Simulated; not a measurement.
# ZrO₂: one crystal, several gaps

ZrO₂, cubic, space group Fm3̄m (No. 225), with a = 5.070 Å. Every run used the same cell, in Quantum ESPRESSO.

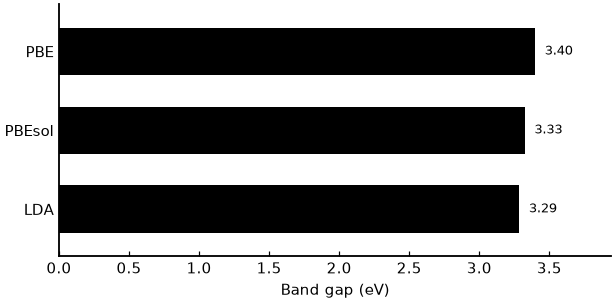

LDA gives the smallest gap, 3.29 eV, and PBE the largest, 3.40 eV. All place the valence top at X and the conduction bottom at Γ. Pure ZrO₂ takes this form only at high temperature.

Unless a measurement is named, the values are calculated.

Measured cost of this study's runs, whether or not they are used above (ZrO2, 3 atoms), on shared hosts:

| program | run | level | k-mesh | cutoff | dense mesh | hardware | runs | wall time |
| --- | --- | --- | --- | --- | --- | --- | --- | --- |
| Quantum ESPRESSO's pw.x | SCF | PBE | 6×6×6 to 8×8×8 | 45 Ry to 84 Ry | – | 8 MPI ranks of Intel Xeon 6975P-C (Granite Rapids) | 10 | 2.3 to 4.2 s each |
| Quantum ESPRESSO's pw.x | states at fixed density | PBE | 16×16×16 to 20×20×20 | 45 Ry to 84 Ry | 16×16×16 to 20×20×20 | 8 MPI ranks of Intel Xeon 6975P-C (Granite Rapids) | 5 | 3.1 to 8.5 s each |
| Quantum ESPRESSO's pw.x | bands at fixed density | PBE | – | 45 Ry to 84 Ry | – | 8 MPI ranks of Intel Xeon 6975P-C (Granite Rapids) | 21 | 1.7 to 9.4 s each |
| Quantum ESPRESSO's pw.x | relaxation of atoms | PBE | 6×6×6 | 84 Ry | – | 8 MPI ranks of Intel Xeon 6975P-C (Granite Rapids) | 2 | 7.8 to 8.3 s each |
| Quantum ESPRESSO's ph.x | phonons by linear response | PBE | 8×8×8 | 84 Ry | – | 8 MPI ranks of Intel Xeon 6975P-C (Granite Rapids) | 1 | 46 s |
| Quantum ESPRESSO's dynmat.x | zone-centre modes, IR and Raman | PBE | 8×8×8 | 84 Ry | – | 1 thread of Intel Xeon 6975P-C (Granite Rapids) | 2 | 0.63 to 0.64 s each |
| Quantum ESPRESSO's pw.x | SCF | PBE, spin-orbit | 8×8×8 | 84 Ry | – | 8 MPI ranks of Intel Xeon 6975P-C (Granite Rapids) | 1 | 11 s |
| Quantum ESPRESSO's pw.x | states at fixed density | PBE, spin-orbit | 14×14×14 | 84 Ry | 14×14×14 | 8 MPI ranks of Intel Xeon 6975P-C (Granite Rapids) | 1 | 15 s |
| Quantum ESPRESSO's pw.x | bands at fixed density | PBE, spin-orbit | – | 84 Ry | – | 8 MPI ranks of Intel Xeon 6975P-C (Granite Rapids) | 3 | 7 to 39 s each |
| Quantum ESPRESSO's pw.x | cell relaxation | PBE | 8×8×8 | 84 Ry | – | 8 MPI ranks of Intel Xeon 6975P-C (Granite Rapids) | 1 | 12 s |

Each time is that of one step. Some steps read the files of earlier runs, which need not all be listed here.

[This study's Quantum ESPRESSO runs used version 7.5.]
